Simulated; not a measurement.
## EuMn2As2: single-point calculation (part 1 of 2)

- system: EuMn2As2 (P-3m1, 10 atoms in the cell)
- method: DFT PBE+U, scalar-relativistic, plane waves, PAW, Ueff = 6 eV on Eu f, spin-polarised

The structure derives from an entry of the Crystallography Open Database. Figures and captions count atoms from 1; the log counts them from 0 in places.

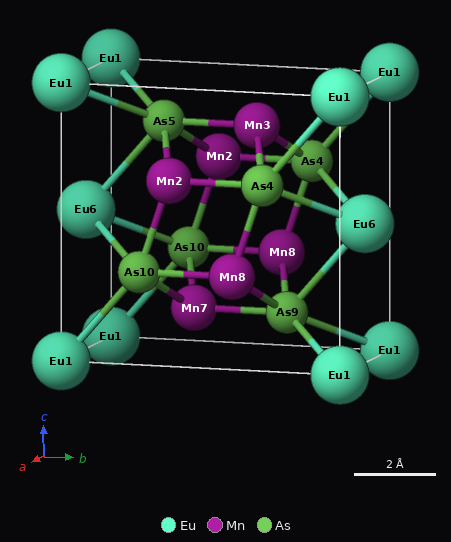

Figure 1. The structure (ball-and-stick view of the cell of the calculation, seen slightly off an axis; atoms are numbered from 1 in the order of the input).

## Input file
```yaml
crystal:
  lattice:
    - [-4.0306865793, 0.0, 0.0]
    - [0.0, 0.0, -7.2522163174]
    - [-1.0e-10, -6.9813539448, 0.0]
  atoms:
    - { symbol: Eu, position: [0.0, 0.0, 0.0], spin: 7.0 }
    - { symbol: Mn, position: [0.0, -0.6125793703, -0.3333333333], spin: 3.5 }
    - { symbol: Mn, position: [-0.5, -0.3874206297, -0.1666666667], spin: -3.5 }
    - { symbol: As, position: [0.0, -0.2791980777, -0.3333333333] }
    - { symbol: As, position: [-0.5, -0.7208019223, -0.1666666667] }
    - { symbol: Eu, position: [0.5, 0.0, 0.5], spin: -7.0 }
    - { symbol: Mn, position: [0.5, -0.6125793703, 0.1666666667], spin: -3.5 }
    - { symbol: Mn, position: [0.0, -0.3874206297, 0.3333333333], spin: 3.5 }
    - { symbol: As, position: [0.5, -0.2791980777, 0.1666666667] }
    - { symbol: As, position: [0.0, -0.7208019223, 0.3333333333] }
basis:
  ecutwfc: 420
  ecutrho_ratio: 4
kpoints:
  mp_grid: { grid: [4, 2, 2] }
hamiltonian:
  xc: pbe
  hubbard: { sites: [{ species: Eu, l: f, u_eff: 6.0 }] }
scf:
  occupations: { method: gaussian, width: 0.05 }
output:
  forces: true
  stress: true
  eigenvalues: true
  populations: true
  hubbard: { sites: [{ species: Eu, l: f }] }
magnetization:
  spin_polarized: true
```

Hardware: 8 threads of AMD EPYC (Zen 5), 192 GiB of memory available, shared host.

Launched with:
```bash
dft run input.yaml --threads 8 --pin off --max-ram 22528MiB --backend cpu --events-out ev --progress --plain --runs-dir out
```

## What the program printed
```
Eu: projections on atomic orbitals take those of the free atom [Kr 4d10] 4f7 5s2 5p6 5d0 6s2, of charge +0.00 (hamiltonian.pseudopotentials.projection_atoms); the dataset's partial waves leave at most 1.0e-3 of an orbital's norm unspanned inside its sphere
Mn: projections on atomic orbitals take those of the free atom [Ne] 3s2 3p6 3d5 4s2, of charge +0.00 (hamiltonian.pseudopotentials.projection_atoms); the dataset's partial waves leave at most 9.0e-7 of an orbital's norm unspanned inside its sphere
As: projections on atomic orbitals take those of the free atom [Ar] 3d10 4s2 4p3, of charge +0.00 (hamiltonian.pseudopotentials.projection_atoms); the dataset's partial waves leave at most 1.7e-6 of an orbital's norm unspanned inside its sphere
Engine: dft, x86_64-unknown-linux-gnu
Pseudopotentials: kind: paw
Pseudopotential: Eu, paw, valence charge 17, recommended cutoff 420 eV (normal), Eu.paw
Pseudopotential: Mn, paw, valence charge 15, recommended cutoff 420 eV (normal), Mn.paw
Pseudopotential: As, paw, valence charge 15, recommended cutoff 420 eV (normal), As.paw
Functional definition: PBE
  parameter kappa = 0.804
  parameter beta = 0.06672455060314922
  exchange = pbe_x(kappa = kappa, mu = beta*pi^2/3)
  correlation = pbe_c(beta = beta)
Crystal: 10 atoms, lattice volume = 204.075 Å³
Basis set: ecut = 420 eV, 3995 PW (Γ), exchange–correlation on 54×100×96 points (8 copies of the dense FFT grid, shifted against one another)
Bands: 110, of which v1, the nominal top of the filled ones, is band 77 counted from 1 (76 counted from 0)
Symmetry: 4 space group operations
Space group: P2/m (ITA 10), of the structure as read, at distance tolerance 5.9e-5 Å
Magnetic group: BNS 10.49 (UNI 56), of the structure as read, at distance tolerance 5.9e-5 Å
k-points: 12 of 16
Non-local potential: Eu, projectors of the file, l = 0: 3, l = 1: 2, l = 2: 2, l = 3: 3
Non-local potential: Mn, projectors of the file, l = 0: 3, l = 1: 2, l = 2: 3, l = 3: 1
Non-local potential: As, projectors of the file, l = 0: 2, l = 1: 2, l = 2: 3, l = 3: 1
PAW form: soft (Blöchl's): semilocal exchange-correlation on the pseudo side does not see the compensation charge
PAW one-centre angular grid: Eu, 590 points (default); XC on 64 Gauss nodes
PAW one-centre angular grid: Mn, 590 points (default); XC on 64 Gauss nodes
PAW one-centre angular grid: As, 590 points (default); XC on 64 Gauss nodes
Initial density: superposition of atomic densities (chi_scale 0.1, normalization cell)
Starting moments: Σ|m| = 14 μB on 4 of 10 sites
Starting magnetic order: antiferromagnet; a translation exchanges its spin sublattices: spin-degenerate at every k-point
Initial wavefunctions: pseudopotential atomic-orbital guess
Functional: x = pbe(κ = 0.804, μ = 0.2195149727645171), c = pbe(β = 0.06672455060314922)
SCF iter   1: F=—  HF=-52553.949708 eV  |F-HF|=—  |Δ(HF+E_count)|=         —  Δρ=3.64e-2 (↑3.64e-2 ↓3.62e-2)  dr2=7.62e0  dr2_m=1.15e0  M=0.001 μB ∫|m|=27.154 μB  β_m=0.30  ethr=3.10e-3  ⟨swp⟩=4.8  Hψ=8499  notcnv=0  defer=184
preconditioner: auto → Kerker (q_TF=auto, 2.603 Å⁻¹)  [metal: Δε(μ)=0.009 eV  Ē_g=10.509 eV  σ=0.050 eV  W_gap=0.10  n_scr=68 (ndim 8)  ℏωp=23.0 eV  f_vac=0.000  D(μ)=10.27/eV (n_scr^D=86)]
spin=Collinear: Kerker preconditioning applied to the charge; magnetization (m = ρ↑ − ρ↓) channel mixes plain (no charge-response kernel on spin).
SCF iter   2: F=—  HF=-52555.575776 eV  |F-HF|=—  |Δ(HF+E_count)|=    1.63e0  Δρ=2.07e-2 (↑2.07e-2 ↓2.07e-2)  dr2=1.92e0  dr2_m=5.17e-1  M=-0.002 μB ∫|m|=27.481 μB  β_m=0.43  ethr=3.10e-3  ⟨swp⟩=3.0  Hψ=4589  notcnv=0
SCF iter   3: F=—  HF=-52556.528969 eV  |F-HF|=—  |Δ(HF+E_count)|=   9.53e-1  Δρ=1.74e-2 (↑1.74e-2 ↓1.72e-2)  dr2=1.49e0  dr2_m=2.34e-1  M=0.002 μB ∫|m|=28.177 μB  β_m=0.47  ethr=1.25e-3  ⟨swp⟩=2.2  Hψ=4207  notcnv=0
SCF iter   4: F=—  HF=-52557.526316 eV  |F-HF|=—  |Δ(HF+E_count)|=   9.97e-1  Δρ=8.63e-3 (↑8.63e-3 ↓8.36e-3)  dr2=4.25e-1  dr2_m=5.64e-2  M=-0.003 μB ∫|m|=28.628 μB  β_m=0.70  ethr=9.68e-4  ⟨swp⟩=4.1  Hψ=8194  notcnv=0  defer=2
SCF iter   5: F=—  HF=-52557.650025 eV  |F-HF|=—  |Δ(HF+E_count)|=   1.24e-1  Δρ=6.69e-3 (↑5.84e-3 ↓6.69e-3)  dr2=3.37e-1  dr2_m=1.67e-2  M=0.016 μB ∫|m|=28.906 μB  β_m=0.63  ethr=2.76e-4  ⟨swp⟩=3.8  Hψ=5262  notcnv=0
SCF iter   6: F=—  HF=-52557.609243 eV  |F-HF|=—  |Δ(HF+E_count)|=   4.08e-2  Δρ=4.07e-3 (↑4.07e-3 ↓2.86e-3)  dr2=1.28e-1  dr2_m=1.24e-3  M=-0.009 μB ∫|m|=28.932 μB  β_m=0.63  ethr=2.19e-4  ⟨swp⟩=5.6  Hψ=6603  notcnv=0  defer=1
SCF iter   7: F=—  HF=-52557.613940 eV  |F-HF|=—  |Δ(HF+E_count)|=   4.70e-3  Δρ=3.01e-3 (↑2.14e-3 ↓3.01e-3)  dr2=6.20e-2  dr2_m=1.51e-3  M=0.007 μB ∫|m|=28.932 μB  β_m=0.70  ethr=8.34e-5  ⟨swp⟩=3.2  Hψ=4138  notcnv=0
SCF iter   8: F=—  HF=-52557.622084 eV  |F-HF|=—  |Δ(HF+E_count)|=   8.14e-3  Δρ=1.40e-3 (↑1.21e-3 ↓1.40e-3)  dr2=1.19e-2  dr2_m=9.08e-4  M=0.001 μB ∫|m|=28.941 μB  β_m=0.65  ethr=4.02e-5  ⟨swp⟩=3.2  Hψ=3388  notcnv=0  defer=2
SCF iter   9: F=—  HF=-52557.629311 eV  |F-HF|=—  |Δ(HF+E_count)|=   7.23e-3  Δρ=1.11e-3 (↑1.11e-3 ↓1.06e-3)  dr2=7.19e-3  dr2_m=9.05e-4  M=0.000 μB ∫|m|=28.928 μB  β_m=0.67  ethr=7.71e-6  ⟨swp⟩=2.3  Hψ=5135  notcnv=0
SCF iter  10: F=—  HF=-52557.631889 eV  |F-HF|=—  |Δ(HF+E_count)|=   2.58e-3  Δρ=6.74e-4 (↑6.74e-4 ↓6.54e-4)  dr2=3.19e-3  dr2_m=3.53e-4  M=0.000 μB ∫|m|=28.913 μB  β_m=0.75  ethr=4.67e-6  ⟨swp⟩=3.2  Hψ=5238  notcnv=0
SCF iter  11: F=—  HF=-52557.632486 eV  |F-HF|=—  |Δ(HF+E_count)|=   5.97e-4  Δρ=3.40e-4 (↑3.40e-4 ↓3.00e-4)  dr2=3.82e-4  dr2_m=8.78e-5  M=0.000 μB ∫|m|=28.905 μB  β_m=0.87  ethr=2.07e-6  ⟨swp⟩=3.4  Hψ=5186  notcnv=0  defer=1
SCF iter  12: F=—  HF=-52557.632591 eV  |F-HF|=—  |Δ(HF+E_count)|=   1.05e-4  Δρ=7.93e-5 (↑7.93e-5 ↓5.08e-5)  dr2=3.07e-5  dr2_m=2.02e-6  M=-0.000 μB ∫|m|=28.910 μB  β_m=0.74  ethr=2.48e-7  ⟨swp⟩=2.2  Hψ=5312  notcnv=0
Initial density: handed on by an earlier stage of this run
Starting moments: Σ|m| = 14 μB on 4 of 10 sites; this step starts from the density that it was given
iter 1 solved again at ethr=2.14e-8 eV; its pass at ethr=6.49e-7 eV (dr2=3.29e-5 eV) is discarded
SCF iter   1: F=—  HF=-52557.632638 eV  |F-HF|=—  |Δ(HF+E_count)|=         —  Δρ=1.49e-4 (↑1.49e-4 ↓9.80e-5)  dr2=8.44e-5  dr2_m=1.37e-5  M=-0.000 μB ∫|m|=28.907 μB  ethr=2.14e-8  ⟨swp⟩=3.2  Hψ=18645  notcnv=0
iteration 1: the SCF starts in the orbital order of the open f shells that the search before it chose, by its bands or by converging an SCF in each of two, with that order's moments; no other order was found more than 0.2 meV higher (one found slightly lower counts as degenerate)
preconditioner: auto → Kerker (q_TF=auto, 2.603 Å⁻¹)  [metal: Δε(μ)=0.032 eV  Ē_g=10.348 eV  σ=0.050 eV  W_gap=0.34  n_scr=68 (ndim 8)  ℏωp=23.0 eV  f_vac=0.007  D(μ)=3.72/eV (n_scr^D=22)]
spin=Collinear: Kerker preconditioning applied to the charge; magnetization (m = ρ↑ − ρ↓) channel mixes plain (no charge-response kernel on spin).
SCF iter   2: F=—  HF=-52557.632796 eV  |F-HF|=—  |Δ(HF+E_count)|=         —  Δρ=2.84e-4 (↑2.84e-4 ↓1.73e-4)  dr2=4.29e-4  dr2_m=3.36e-5  M=0.000 μB ∫|m|=28.910 μB  β_m=0.30  ethr=2.14e-8  ⟨swp⟩=3.1  Hψ=6490  notcnv=0
Mixer restart at iter 2: flushing history
SCF iter   3: F=—  HF=-52557.632667 eV  |F-HF|=—  |Δ(HF+E_count)|=   1.29e-4  Δρ=1.07e-4 (↑1.07e-4 ↓8.26e-5)  dr2=1.59e-4  dr2_m=2.86e-6  M=0.000 μB ∫|m|=28.910 μB  β_m=0.36  ethr=2.14e-8  ⟨swp⟩=2.2  Hψ=4846  notcnv=0
SCF iter   4: F=—  HF=-52557.632640 eV  |F-HF|=—  |Δ(HF+E_count)|=   2.68e-5  Δρ=6.13e-5 (↑6.13e-5 ↓5.35e-5)  dr2=7.62e-5  dr2_m=1.42e-7  M=-0.000 μB ∫|m|=28.909 μB  β_m=0.40  ethr=2.14e-8  ⟨swp⟩=2.0  Hψ=4088  notcnv=0
SCF iter   5: F=—  HF=-52557.632633 eV  |F-HF|=—  |Δ(HF+E_count)|=   6.74e-6  Δρ=5.05e-5 (↑4.54e-5 ↓5.05e-5)  dr2=4.88e-5  dr2_m=1.19e-7  M=0.000 μB ∫|m|=28.909 μB  β_m=0.41  ethr=2.14e-8  ⟨swp⟩=1.8  Hψ=3162  notcnv=0
SCF iter   6: F=—  HF=-52557.632626 eV  |F-HF|=—  |Δ(HF+E_count)|=   7.12e-6  Δρ=2.06e-5 (↑2.06e-5 ↓1.70e-5)  dr2=9.95e-6  dr2_m=9.91e-8  M=0.000 μB ∫|m|=28.908 μB  β_m=0.56  ethr=2.14e-8  ⟨swp⟩=1.8  Hψ=3241  notcnv=0
SCF iter   7: F=—  HF=-52557.632626 eV  |F-HF|=—  |Δ(HF+E_count)|=         —  Δρ=2.27e-5 (↑2.27e-5 ↓1.92e-5)  dr2=2.53e-6  dr2_m=1.50e-7  M=0.000 μB ∫|m|=28.908 μB  β_m=0.56  ethr=6.46e-9  ⟨swp⟩=1.9  Hψ=3288  notcnv=0
Mixer restart at iter 7: flushing history
SCF iter   8: F=—  HF=-52557.632626 eV  |F-HF|=—  |Δ(HF+E_count)|=         —  Δρ=1.72e-5 (↑1.35e-5 ↓1.72e-5)  dr2=2.78e-6  dr2_m=4.02e-8  M=-0.000 μB ∫|m|=28.908 μB  β_m=0.56  ethr=1.64e-9  ⟨swp⟩=2.0  Hψ=4350  notcnv=0
Mixer restart at iter 8: flushing history
SCF iter   9: F=—  HF=-52557.632626 eV  |F-HF|=—  |Δ(HF+E_count)|=   7.79e-9  Δρ=1.94e-5 (↑1.94e-5 ↓1.83e-5)  dr2=3.05e-6  dr2_m=1.71e-8  M=0.000 μB ∫|m|=28.908 μB  β_m=0.43  ethr=1.64e-9  ⟨swp⟩=2.0  Hψ=4328  notcnv=0
SCF iter  10: F=—  HF=-52557.632625 eV  |F-HF|=—  |Δ(HF+E_count)|=   2.64e-7  Δρ=7.23e-6 (↑5.03e-6 ↓7.23e-6)  dr2=4.29e-7  dr2_m=7.59e-9  M=-0.000 μB ∫|m|=28.908 μB  β_m=0.41  ethr=1.64e-9  ⟨swp⟩=1.9  Hψ=3199  notcnv=0
SCF iter  11: F=—  HF=-52557.632625 eV  |F-HF|=—  |Δ(HF+E_count)|=   6.64e-9  Δρ=4.62e-6 (↑4.62e-6 ↓2.70e-6)  dr2=2.06e-7  dr2_m=8.13e-9  M=0.000 μB ∫|m|=28.908 μB  β_m=0.46  ethr=2.79e-10  ⟨swp⟩=1.9  Hψ=3479  notcnv=0
iter 12 met the thresholds in force, and the SCF goes on: an eigenvalue changes by 0.70 meV, over its tolerance of 0.50 meV (output.eigenvalues, Limitations)
SCF iter  12: F=-52557.632625 eV  HF=-52557.632625 eV  |F-HF|=4.84e-8  |Δ(HF+E_count)|=   1.45e-8  Δρ=1.98e-6 (↑1.98e-6 ↓1.34e-6)  dr2=6.88e-8  dr2_m=2.08e-9  M=0.000 μB ∫|m|=28.908 μB  β_m=0.41  ethr=6.49e-11  ⟨swp⟩=3.5  Hψ=9606  notcnv=0
SCF iter  13: F=-52557.632625 eV  HF=-52557.632625 eV  |F-HF|=9.04e-9  |Δ(HF+E_count)|=   6.80e-9  Δρ=9.55e-7 (↑9.55e-7 ↓7.64e-7)  dr2=1.60e-8  dr2_m=4.47e-10  M=0.000 μB ∫|m|=28.908 μB  ethr=4.47e-11  ⟨swp⟩=2.8  Hψ=7526  notcnv=0
SCF 1 converged in 13 iterations: F = -52557.632625 eV  dr2 = 1.60e-8
  greatest PAW one-centre occupation: 1.002 electrons in one spin orbital (limit 2), on the Mn atom at site 7 (counted from 0), in its partial waves of l = 1
the search or the solves at the SCF's close seem to have found levels that the self-consistency loop had missed (the run counts 1). By its estimate they hold under 1e-12 electrons; where the run keeps them, the occupations were computed again with them
WARN: an SCF from antiferromagnetic starting moments (7.00, -3.50, 3.50, 0.00, 0.00, -7.00, -3.50, 3.50, 0.00, 0.00 Bohr magnetons, atom by atom) was not made, by what the run has read of turns of its moments that order reads lower: the deck asks for what bars it, or types moments that do (magnetization.spin_polarized, in the input reference, names some of the keys), or the run goes by scf.lower_state_search: light, the default, which as a rule tries one only behind a close that has lost an order of both signs, or on which an open d or half-filled 4f shell of a PAW file has lost a moment that was set nearer to Hund's than to what is left; or, under a Hubbard U, one that names an f shell that the input leaves bare beside given moments, or a larger moment for a shell of low spin that is given one. standard, with a start from the atoms, tries one behind each close (in a relaxation, ahead of its steps or at their end). To set out from that order, type those moments (crystal.atoms[].spin; where shells were raised to Hund's moment, beside crystal.symmetry.detect: false) under scf.lower_state_search: light. The bands of the close that named these starting moments, or of the one ahead of a search that led to it (under cold or Methfessel-Paxton smearing those of the Gaussian ahead of it) read a cost of -775.41 meV for the turn to them, carried on from a small turn (-794.16 by the pairs of d shells alone)
SCF converged after 25 iterations (12 of them in the search for the orbital order of the open f shells)
an eigenvalue changed by more than its tolerance at an iteration that met the thresholds in force, so the SCF went on 1 time: the last check found none over its tolerance
Magnetization: 0.0000 μB (77.0000 up, 77.0000 down)
Absolute magnetization: 28.9212 μB (∫|ρ↑−ρ↓|, with the PAW one-centre terms)
Spin contamination: 14.3363 ħ² per cell (⟨S²⟩ above its minimum at these occupations)
Per-site moments (μB) at R_I (Å): [(6.882302225925695, 1.272434651976288), (3.265350943008844, 0.9973232156702199), (-3.265350282540557, 0.9973232156702196), (0.016872860500941222, 0.9973232156702199), (-0.016873352758487715, 0.9973232156702196), (-6.882300848660632, 1.272434651976288), (-3.265350282540558, 0.9973232156702199), (3.2653509430088445, 0.9973232156702196), (-0.016873352758486566, 0.9973232156702199), (0.016872860500941576, 0.9973232156702196)]
Free energy (F): -52557.632625 eV
Harris-Foulkes:  -52557.632625 eV  (|F-HF|=9.04e-9)
Internal energy: -52557.627971 eV  (E = F + TS)
E sigma→0 (E₀):  -52557.630298 eV
Entropy (-TS):   -0.004654 eV (-0.465 meV/atom)
Fermi energy:    12.308216 eV
--- Per-component energies (eV) ---
  E_band       = -1886.605975
  E_kinetic    = 2339.475544
  E_local      = -20057.379983  (includes V_loc(G=0)·N_el)
  E_nonlocal   = -737.949133
  E_hartree    = 9329.504678
  E_xc         = -1127.293565
  E_vxc        = -1306.739242  (∫ρ·V_xc dr)
  E_hubbard    = 0.339437  (on-site DFT+U / exact-exchange correction)
  E_vhub       = -41.131795  (the Hubbard potential's part of the band-sum identity)
  E_paw        = -25337.841269  (= ΣΔE_a)
  E_vpaw       = -741.893148  (= ΣTr[D̂ρ^β])
  E_aug_tail   = 0.000002  (compensation charges beyond the density's cutoff)
  E_ewald      = -16966.483681
  E_smearing   = -0.004654  (= −TS)
  E_closure    = -0.000000  (closes the sum)
  Σ components = -52557.632625   (vs F -52557.632625, Δ=0.00e0)
```

Time and hardware: the PBE+U single point behind this (10 atoms in its input) took 12 s on 8 threads of AMD EPYC 9R45 (Zen 5). The machine was shared, and the program was a development build.
